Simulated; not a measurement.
# Hf_Ca in CaO (Fm-3m), charge 0, part 2 of 2

One charge state (0) of a substitutional impurity in CaO (Fm-3m), run in a cell of 54 host atoms with 1 Ca taken out and 1 Hf put in.

Plane-wave PAW DFT, r2SCAN; relaxation and single points of a defect supercell.

So far: Starting point; Relaxing the atoms, r2SCAN.

### 2. Relaxing the atoms, r2SCAN (continued)

Level of this step: plane-wave PAW DFT, r2SCAN; relaxation of all atoms of a defect supercell; PAW set soft_1.

Relaxation path:

```
step  energy less that of the first step (eV)  largest force component (eV/Å)
   1                                   0.0000                          1.1097
   2                                  -0.3289                          1.1235
   3                                  -1.0867                          0.1776
   4                                  -1.1045                          0.1349
   5                                  -1.1161                          0.1104
   6                                  -1.1007                          0.2963
   7                                  -1.1280                          0.0538
   8                                  -1.1306                          0.0691
   9                                  -1.1311                          0.0684
  10                                  -1.1340                          0.0100
  11                                  -1.1340                          0.0100
```

Relaxation step 6 was tried and not accepted.

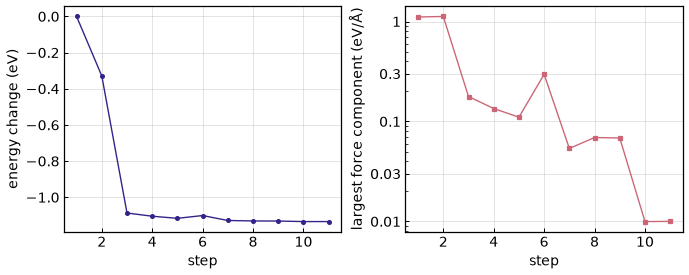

Energy and largest force along the relaxation.

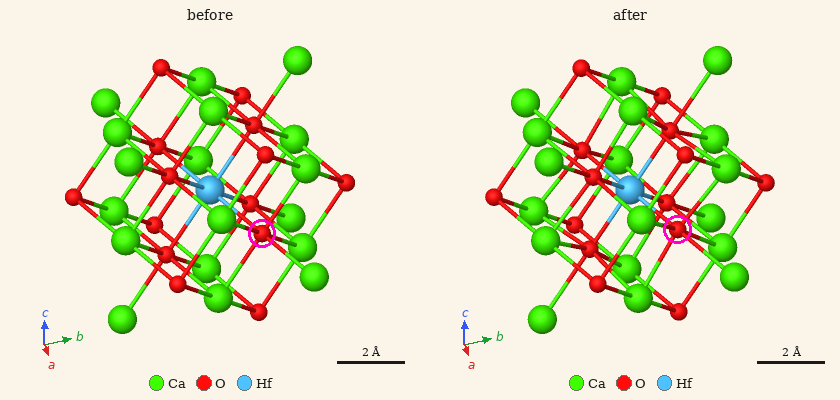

Before and after: the atoms that start within 5 Å of the centre. O50, which moves most, is ringed if it is among them.

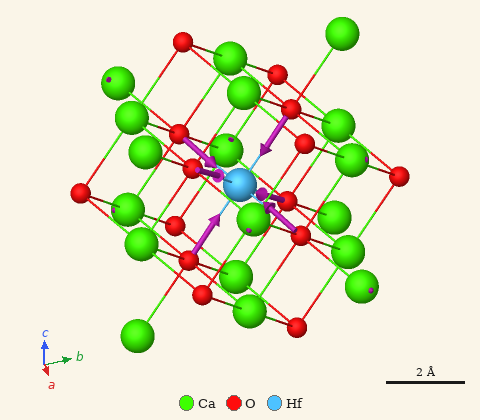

Displacements in the relaxation from the typed sites near the centre, exaggerated, the mean shift taken out; the longest in the cell stands for 0.21 Å.

The atoms that moved most (Å, from the sites as typed, ahead of the random displacement, the mean shift of all atoms taken out):

```
atom      dx      dy      dz  length
 O50   0.008   0.006  -0.205   0.205
 O28  -0.008  -0.006   0.204   0.205
 O46   0.009  -0.201   0.006   0.201
 O32  -0.009   0.200  -0.006   0.201
 O44   0.199  -0.010  -0.008   0.199
 O34  -0.198   0.010   0.008   0.199
Ca33   0.010  -0.007  -0.007   0.014
Ca15  -0.009   0.007   0.007   0.014
```

The largest force component ends at 0.0100 eV/Å, within the tolerance of 0.02 eV/Å. The energy fell by 1.13 eV, counted from the randomly displaced start.

Neighbours of Hf51 at the end:

```
atom  distance (Å)
 O50         2.193
 O28         2.193
 O46         2.197
 O32         2.197
 O34         2.199
 O44         2.199
Ca21         3.394
 Ca9         3.395
Ca35         3.396
Ca13         3.396
Ca47         3.398
Ca37         3.398
Ca53         3.399
Ca49         3.399
Ca39         3.400
Ca45         3.400
```

### 3. Single point

Defect states can disperse in a cell of this size, so the energy is taken again at a 2×2×2 shifted mesh, on the relaxed structure. This run also reports how far each state near the gap is spread, and the spin density at the nuclei.

The sampling is now a 2×2×2 shifted mesh.

q0_M2.point/input.yaml reads:

```yaml
crystal:
  checkpoint: "../q0_M2.relax.run"
  host: checkpoint
basis:
  ecutwfc: 500
  xc_grid: 2
hamiltonian:
  xc: r2scan
  pseudopotentials: { kind: paw, paw: { folder: soft_1 } }
kpoints:
  mp_grid: { grid: [2, 2, 2], shift: [0.5, 0.5, 0.5] }
magnetization:
  spin_polarized: true
  initial_magnetization: 2
  spin_locking: { lock_magnetization: hard }
scf:
  occupations: { method: fermi_dirac, width: 0.01 }
  max_iter: 60
output:
  forces: true
  eigenvalues: true
  charged_corrections:
    epsilon: 3.85
    static_epsilon: 16.67
    defect_position: [0.666667, 0.666667, 0.333333]
  eigenstates: { localisation: true }
  populations: true
  efg: {}
  band_densities: [{ bands: [v1, v1] }, { bands: [c1, c1] }]
  write_density: true
  write_potential: true
  volumetric_format: npy
checkpoint:
  read: "../q0_M2.relax.run"
  write: "../q0_M2.point.run"
  compress: false
  write_wavefunctions: false
  write_every: 100000
```

Launch:

```sh
$ dft run input.yaml --threads 4 --pin off --max-ram 15073MiB --backend cpu --events-out ev --progress --plain --runs-dir out
```

Numbers of over 12 decimals in the logs are rounded to 6 here.

What it wrote:

```text
[...]
crystal.checkpoint: the structure is that of <dir>, a `relax` run, at its step 11: its result, under r2scan at a charge of 0 e; 54 atoms read, 0 with a starting moment; crystal.structure_sha256 for this input is
Hf: output.efg is read without spin–orbit coupling, which moves field gradients at and beside such atoms by some per cent and up to a factor of two; PAW files take it under magnetization.noncollinear and magnetization.spin_orbit
[...]
Crystal: 54 atoms, lattice volume = 744.345 Å³
Basis set: ecut = 500 eV, 18883 PW (Γ), exchange–correlation on 150×150×150 points (8 copies of the dense FFT grid, shifted against one another)
Bands: 279, of which v1, the nominal top of the filled ones, is band 224 counted from 1 (223 counted from 0)
Symmetry: 1 space group operations
[...]
k-points: 4 of 8 (time reversal used)
[...]
Stability of the state it starts from, as read at its close in the collinear treatment: not read, because the mixer in use, unlike msr1, does not test its closes by its own steps (another_mixer); its run was given moments
Starting moments: Σ|m| = 2 μB on 54 of 54 sites; this step starts from the density that it was given
[...]
SCF iter  15: F=-78549.926272 eV  HF=-78549.926272 eV  |F-HF|=4.51e-10  |Δ(HF+E_count)|=   1.97e-8  Δρ=5.66e-7 (↑5.66e-7 ↓4.80e-7)  dr2=5.60e-9  dr2_τ=1.32e-10  dr2_m=4.34e-10  M=2.000 μB ∫|m|=2.138 μB  ethr=6.34e-12  ⟨swp⟩=7.1  Hψ=11100  notcnv=0
SCF 1 converged in 15 iterations: F = -78549.926272 eV  dr2 = 5.60e-9
[...]
this state was not tested for a lower state beside it, because the mixer in use, unlike msr1, does not test its closes by its own steps (another_mixer; see scf.mixing.algorithm and scf.lower_state_search)
SCF converged after 15 iterations
Magnetization: 2.0000 μB (225.0000 up, 223.0000 down)
Absolute magnetization: 2.1483 μB (∫|ρ↑−ρ↓|, with the PAW one-centre terms)
[...]
Per-site moments (μB) at R_I (Å): [(0.024688, 0.983991), (0.0018815, 0.988500), (0.013836, 0.988500), [... 51 left out ...]
Free energy (F): -78549.926272 eV
[...]
Internal energy: -78549.924021 eV  (E = F + TS)
E sigma→0 (E₀):  -78549.925146 eV
Entropy (-TS):   -0.002251 eV (-0.042 meV/atom)
Fermi energy:    12.265737 (↑ 12.486642, ↓ 9.807371) eV
[...]
--- Forces (eV/Å), atoms counted from 1 ---
  atom   1  Ca    -0.02911724    -0.02745257    -0.00611088
  atom   2  O     -0.00701877    -0.01263068     0.00048083
  [... 18 atoms left out ...]
  atom  21  Ca    -0.01930544     0.01514634     0.00856998
  [... 6 atoms left out ...]
  atom  28  O      0.01829710     0.00291691     0.05371083
  [... 3 atoms left out ...]
  atom  32  O      0.08946110    -0.10400647     0.00070814
  [... 1 atom left out ...]
  atom  34  O      0.09450404    -0.09217027    -0.01710396
  atom  35  Ca     0.01695020     0.03384183    -0.00291335
  [... 8 atoms left out ...]
  atom  44  O     -0.09507355     0.09332055     0.01920711
  [... 1 atom left out ...]
  atom  46  O     -0.09104792     0.10580089     0.00097259
  atom  47  Ca     0.02487082     0.01571515     0.00405297
  [... 2 atoms left out ...]
  atom  50  O     -0.01925237    -0.00155886    -0.05094911
  atom  51  Hf    -0.00200922    -0.00188627    -0.00086115
  [... 3 atoms left out ...]
  max |Σ_I F_I| component: 4.01e-2 eV/Å
--- PAW observables at the nuclei: V_zz in 10²¹ V/m², potentials from the cell's mean, atoms counted from 1 ---
  [... 40 lines on atoms farther from the defect left out ...]
  atom  21  Ca V_zz =    +1.228678   η = 0.2581   by run symmetry: allowed
            electrostatic potential = -2217.050747 V   contact ρ = 41613.676363 e/Å³   contact ρ_s (e/Å³): all electrons -0.028903, valence +0.011442
  [... 12 lines on atoms farther from the defect left out ...]
  atom  28  O  V_zz =    +1.718942   η = 0.0660   by run symmetry: allowed
[...]
atom  32  O  V_zz =    +1.817498   η = 0.2150   by run symmetry: allowed
[...]
atom  34  O  V_zz =    +1.836268   η = 0.2110   by run symmetry: allowed
[...]
atom  35  Ca V_zz =    +1.270346   η = 0.3178   by run symmetry: allowed
[...]
atom  44  O  V_zz =    +1.839154   η = 0.2105   by run symmetry: allowed
[...]
atom  46  O  V_zz =    +1.816246   η = 0.2143   by run symmetry: allowed
[...]
atom  47  Ca V_zz =    +1.264693   η = 0.3025   by run symmetry: allowed
[...]
atom  50  O  V_zz =    +1.718921   η = 0.0660   by run symmetry: allowed
[...]
atom  51  Hf V_zz =    +3.045881   η = 0.5516   by run symmetry: allowed
[...]
--- Band table (eV; the first three rows and the last of 8) ---
[...]
[... further k-points left out ...]
--- Löwdin populations: 54 sites ---
  site symbol       q [e]    m [muB]
     0     Ca      8.3320     0.0017
     1      O      7.3631    -0.0006
  [... 18 atoms left out ...]
    20     Ca      8.3306     0.0074
  [... 6 atoms left out ...]
    27      O      7.1621    -0.0017
  [... 3 atoms left out ...]
    31      O      7.1647     0.0017
  [... 1 atom left out ...]
    33      O      7.1655     0.0016
    34     Ca      8.3280     0.0051
  [... 8 atoms left out ...]
    43      O      7.1655     0.0016
  [... 1 atom left out ...]
    45      O      7.1646     0.0017
    46     Ca      8.3279     0.0051
  [... 2 atoms left out ...]
    49      O      7.1620    -0.0017
    50     Hf     24.9860     0.5235
  [... 3 atoms left out ...]
  spilling = 0.019608 (of n_electrons = 448.000000)
--- Band densities, each state counted as filled ---
  window                                       electrons  max residual (eV)  cut levels
  bands: [v1, v1]                    1.000000 + 1.000000             3.0e-4           0
  bands: [c1, c1]                    1.000000 + 1.000000             2.7e-4           0
```

Wall time 4.9 min (4 threads of Arm Neoverse V2, shared host); peak memory 5.5 GiB; 18 min of CPU time.

The column dr2 measures how far the density is from self-consistency, as an energy; F and HF (Harris–Foulkes) agree once it is small.

Under r2SCAN at a 2×2×2 shifted mesh the largest force component on this structure is 0.12 eV/Å, so it isn't at rest in these settings.

States next to the filling edge at the first k-point, on the run's own zero (eigenstates.tsv). The participation number counts the atoms that a state is spread over, of 54; bands count from 0.

```
spin  band  energy (eV)  occupation  participation  largest share on  share
down   217        7.307        1.00           19.7               O54   0.09
down   218        7.317        1.00           16.2               O52   0.13
down   219        7.322        1.00           15.4               O52   0.13
down   220        7.433        1.00           22.3               O26   0.07
down   221        7.570        1.00           23.3               O26   0.07
down   222        7.571        1.00           22.9               O26   0.07
down   223       12.245        0.00           37.2              Hf51   0.08
down   224       12.267        0.00           39.6              Hf51   0.08
down   225       12.303        0.00           36.6              Hf51   0.09
down   226       12.780        0.00           43.6              Hf51   0.04
down   227       12.822        0.00           43.0              Hf51   0.04
  up   220        7.429        1.00           22.2               O26   0.07
  up   221        7.569        1.00           23.3               O26   0.07
  up   222        7.571        1.00           22.9               O26   0.07
  up   223       12.063        1.00           24.8              Hf51   0.15
  up   224       12.096        1.00           28.5              Hf51   0.13
  up   225       12.170        1.00           28.7              Hf51   0.13
  up   226       12.701        0.00           38.5              Hf51   0.05
  up   227       12.716        0.00           41.4              Hf51   0.05
  up   228       12.728        0.00           40.9              Hf51   0.05
  up   229       13.153        0.00           33.2              Hf51   0.09
  up   230       13.167        0.00           48.9              Hf51   0.03
```

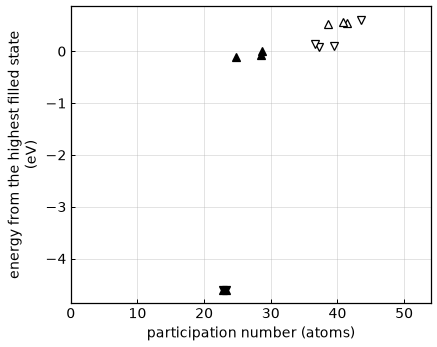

States next to the filling edge at the first k-point: energy against spread. Filled marks are occupied, open marks empty; triangles up and down are the spins.

Löwdin populations of the atoms near the centre, and their excess over far atoms of the same element, which can also hold differences between inequivalent host sites (the log counts sites from 0):

```
atom  distance from the centre (Å)  electrons  excess
Hf51                          0.00     24.986       -
 O28                          2.19      7.162  -0.201
 O32                          2.20      7.165  -0.198
 O50                          2.20      7.162  -0.201
 O34                          2.20      7.165  -0.197
 O46                          2.20      7.165  -0.198
 O44                          2.20      7.166  -0.197
Ca21                          3.39      8.331  -0.003
```

The largest moments in the atoms' spheres: Hf51 0.18, Ca53 0.03, Ca49 0.03, Ca23 0.03, Ca7 0.03, Ca11 0.03 μB.

Isotropic hyperfine couplings from the contact spin densities (Fermi contact term with core polarisation, no dipolar part), the largest:

```
atom  isotope  distance from the centre (Å)  contact spin density (e/Å³)  A (MHz)
Hf51    177Hf                          0.00                        -2.57    -34.6
 Ca7     43Ca                          4.81                      -0.0615      1.4
Ca23     43Ca                          4.80                      -0.0614      1.4
Ca11     43Ca                          4.81                      -0.0613      1.4
Ca19     43Ca                          4.80                      -0.0612      1.4
 Ca1     43Ca                          4.81                      -0.0584      1.3
Ca29     43Ca                          4.80                      -0.0583      1.3
 O28      17O                          2.19                      -0.0248      1.1
 O50      17O                          2.20                      -0.0248      1.1
 O34      17O                          2.20                      -0.0206      0.9
```

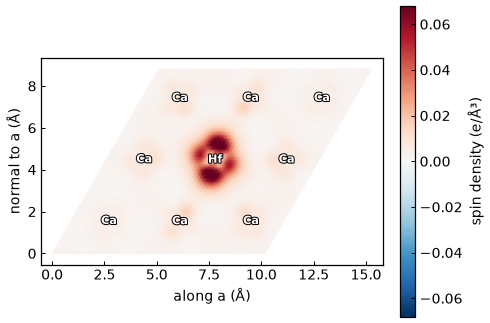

Spin density in the ac plane at fractional y = 0.667, through the centre, with atoms of Ca and Hf within 0.45 Å of it.

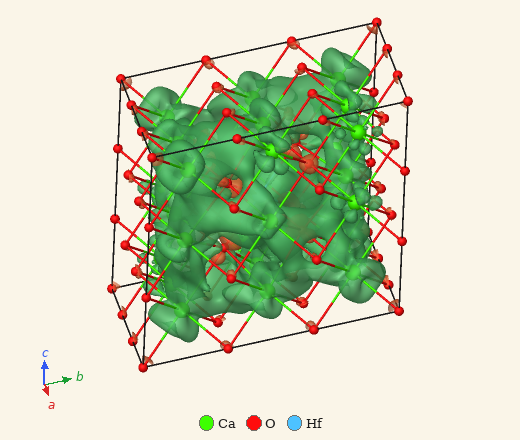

Surfaces of spin density = ±0.0042 e/Å³, which hold about 50 % of the integral of its size. The two colours are the two signs. Bonds to atoms that aren't drawn are left out.

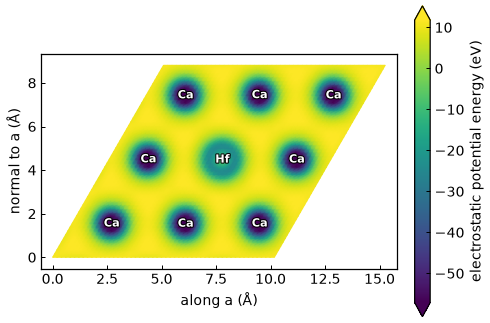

Electrostatic potential energy in the ac plane at fractional y = 0.667, through the centre, with atoms of Ca and Hf within 0.45 Å of it. With pseudopotentials it is smooth inside the atoms' cores, unlike the true potential.

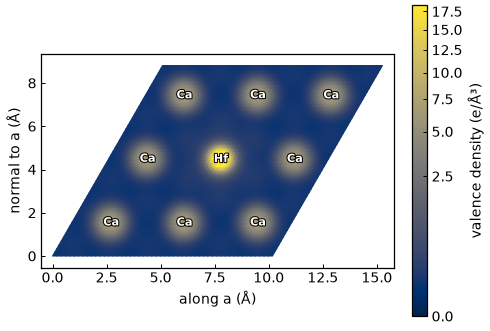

Valence density in the ac plane at fractional y = 0.667, through the centre, with atoms of Ca and Hf within 0.45 Å of it. It is the smooth field of the valence electrons, not physical close to the nuclei. The colour scale is stretched toward low values.

From the caveats of place-levels on the r2SCAN run of this state at a 2×2×2 shifted mesh, each cut to its opening words:

- charge 0 (2 μB): its alignment with the host at atomic sites is doubtful: the cell is too small to show whether the defect's potential has decayed: take a larger one
- charge 0 (2 μB): its moments are held at its close (magnetization.spin_locking), by a field of 0.221 eV a Bohr magneton, and its energy and levels are of the state that this [...]
- charge 0 (2 μB): flagged: stability check not made

### 4. What came out

```json
{
  "charge": "0",
  "total moment": "2.00 μB, locked in the input",
  "energy over the lowest state of this charge, uncorrected": "0.26 eV",
  "energy gained in the first finished relaxation of this state as set up": "1.13 eV, from the randomly displaced start",
  "largest displacement from the ideal sites": "0.21 Å",
  "neighbours of Hf51": "O 2.19, O 2.19, O 2.20, O 2.20, O 2.20, O 2.20 Å",
  "move of Hf51 off its site": "0.00 Å",
  "states at the filling edge": "filled in part"
}
```

In words: At charge 0 the cell relaxes by 1.13 eV from its start (a figure that depends in part on that start) in its first finished relaxation; after the last one (r2SCAN) atoms stand up to 0.21 Å from the ideal sites. place-levels (r2SCAN) holds charge 0 at 0 μB (lowest) and 2 μB (0.26 eV over the lowest), and puts (+1/0) at 4.21 eV and (0/−1) at 4.26 eV (with band filling) above the valence top, with a gap of 4.20 eV. Another run of this charge, with another spin or start, lies 0.26 eV lower under r2SCAN at a 2×2×2 shifted mesh, so this is not the ground state. The energy fell by 1.134 eV from the randomly displaced start; against the sites as typed, O50 ends farthest off, by 0.21 Å, once the mean shift is taken out. Under r2SCAN at a 2×2×2 shifted mesh, some levels at the filling edge are filled in part, under a smearing of 0.01 eV. Limits: r2SCAN makes the gap too small and tends to spread out bound carriers; spin–orbit coupling, which can matter with heavy atoms, is left out; force components of up to 0.12 eV/Å remain in a run at the final settings.

[Logs are printed without paths, hosts, clocks, repeated set-up lines and the standing remarks that a program may print on its own settings, such as how far it seeks lower states.]

[Hosts, paths, dates, database ids (printed as entryN), source tags and the programs' standing remarks are cut or masked in the printed files.]

[A defect's name tells the site on which it was built; relaxed atoms can leave that site.]

[For some hosts the program warned that the k-mesh of the response run may be too coarse for force constants and the static dielectric constant; such warnings are not shown here.]
